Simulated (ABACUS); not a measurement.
# Energy of Er along an even scaling of the cell

System: Er (2 atoms in the cell).
Method: Kohn-Sham DFT of a periodic cell, PBE, PseudoDojo NC SR 0.4.1 PBE standard, lanthanides 3+ (f in core), spin-polarised (ABACUS 3.10.1).

The 7 runs differ only in the geometry, by an even scaling of the cell at fixed fractional positions. The structure derives from an entry of the Crystallography Open Database.

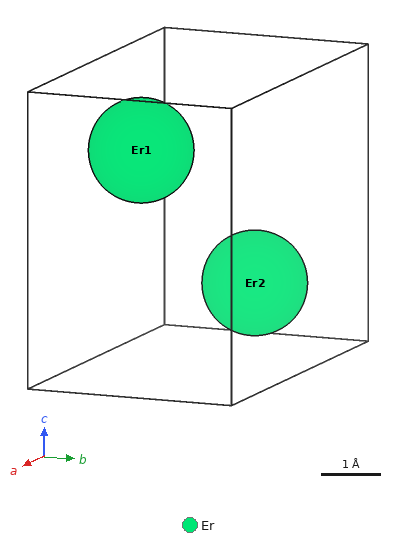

Figure 1. The structure of run 4 (spheres-only view of the cell of the calculation, seen at an oblique angle; atoms are numbered from 1 in the order of the input).

**Input of run 4**
```
INPUT_PARAMETERS
suffix              Er
calculation         scf
basis_type          pw
pseudo_dir          ./
symmetry            1
dft_functional      pbe
ecutwfc             57
pseudo_rcut         10
nspin               2
nbands              15
ks_solver           dav
smearing_method     fd
smearing_sigma      0.00367493
scf_thr             1e-08
scf_nmax            100
mixing_type         broyden
mixing_beta         0.4
cal_force           1
cal_stress          1
kpar                4
```

**File STRU of run 4**
```
ATOMIC_SPECIES
Er 167.2590 Er.upf

LATTICE_CONSTANT
1.8897261246

LATTICE_VECTORS
3.5588000000 0.0000000000 0.0000000000
-1.7794000000 3.0820112070 0.0000000000
0.0000000000 0.0000000000 5.5874000000

ATOMIC_POSITIONS
Direct

Er
0.0
2
0.6666666667 0.3333333333 0.7500000000 1 1 1 mag 0
0.3333333333 0.6666666667 0.2500000000 1 1 1 mag 0
```

**File KPT of run 4**
```
K_POINTS
0
Gamma
9 9 5 0 0 0
```

Command:
```bash
OMP_NUM_THREADS=1 mpirun -np 4 abacus > log
```

Run 6 differs from it as follows:
```diff
-3.5588000000 0.0000000000 0.0000000000
--1.7794000000 3.0820112070 0.0000000000
-0.0000000000 0.0000000000 5.5874000000
+3.6056316863 0.0000000000 0.0000000000
+-1.8028158432 3.1225686371 0.0000000000
+0.0000000000 0.0000000000 5.6609268529
```

**Results, with one run withheld**

```tsv
run	volume per atom (Å³)	free energy per atom, from the lowest run given (meV)	pressure (GPa)
1	28.804	12.98	2.65
2	29.416	4.86	1.60
3	30.029	0.63	0.62
4	30.642	0.00	−0.29
5	31.255	2.71	−1.13
6	31.868	?	?
7	32.481	17.13	−2.61
```

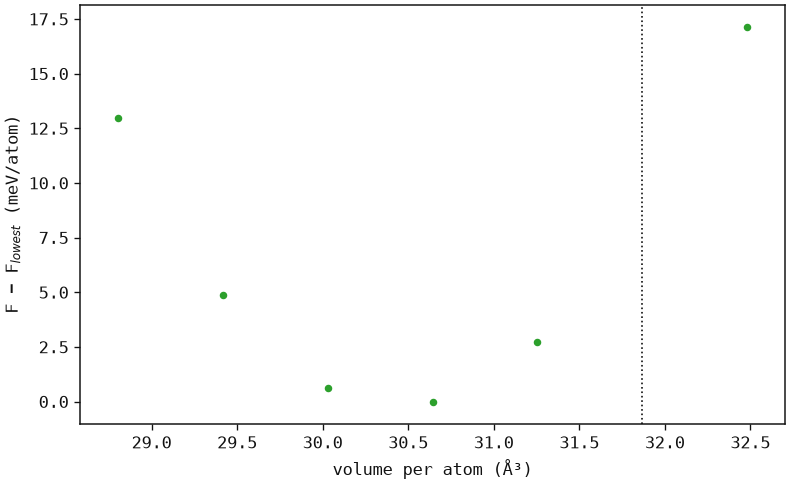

Figure 2. Free energy per atom of the runs given; the dotted line marks run 6.

Fit the runs given and predict run 6.

A cubic polynomial in V^(−2/3) (the Birch–Murnaghan form), fitted to the 6 runs given, misses them by under 0.01 meV per atom. With x = V^(−2/3) − 0.10267 Å⁻², it reads F = −0.1626 + 193.29 x + 8.9989e+05 x² − 4.7542e+06 x³ (meV per atom). At run 6 it gives 8.50 meV per atom, and the run itself gives 8.50. The slope of the fit gives a pressure −dF/dV of −1.89 GPa there, and the run prints −1.90 GPa. The fit has its minimum at 30.445 Å³ per atom, where V d²F/dV² gives 44.4 GPa. Cell shape and fractional positions are held, so this is the stiffness under even scaling; the relaxed bulk modulus wasn't computed.

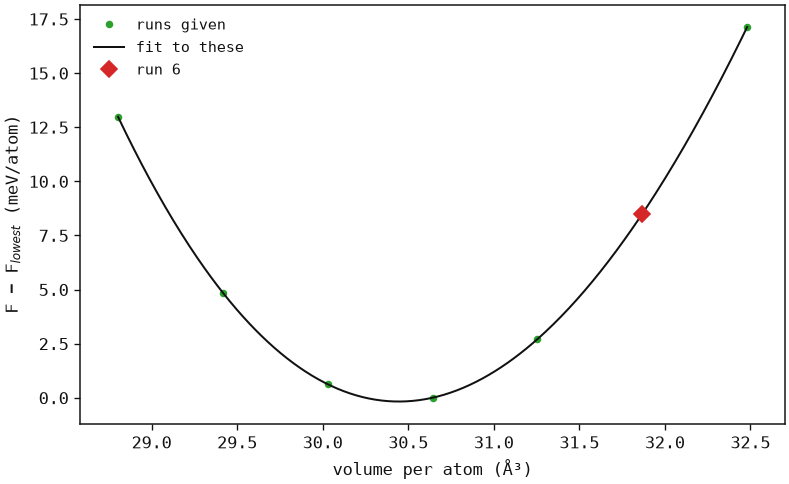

Figure 3. The fit and the withheld run.

**Some lines of the output (run 6)**
```
[...]
 E_Fermi        0.7138414041         9.7123105639
 E_Fermi        0.7137485535         9.7110472663
 E_Fermi        0.7136942251         9.7103080916
 E_Fermi        0.7136529607         9.7097466595
 E_Fermi        0.7136126050         9.7091975930
 E_Fermi        0.7136028031         9.7090642312
 E_Fermi        0.7135908470         9.7089015599
 E_Fermi        0.7135825503         9.7087886774
 E_KS(sigma->0) -180.5771648134      -2456.8783701477
 E_Fermi        0.7135798858         9.7087524247
 final etot is -2456.8942631 eV
 EFERMI = 9.7087524247 eV
 TOTAL-PRESSURE: -19.006194 KBAR
 !FINAL_ETOT_IS -2456.8942630857409313 eV
```

Notes: Points of doubt noted for this run: f electrons in core.

Cost: 7 timed runs behind this (PBE equation of state; inputs of 2 atoms) needed 9 to 27 s of wall time each (median 22 s), on 4 MPI ranks of Intel Xeon Platinum 8488C (Sapphire Rapids). The hosts were shared with other jobs.
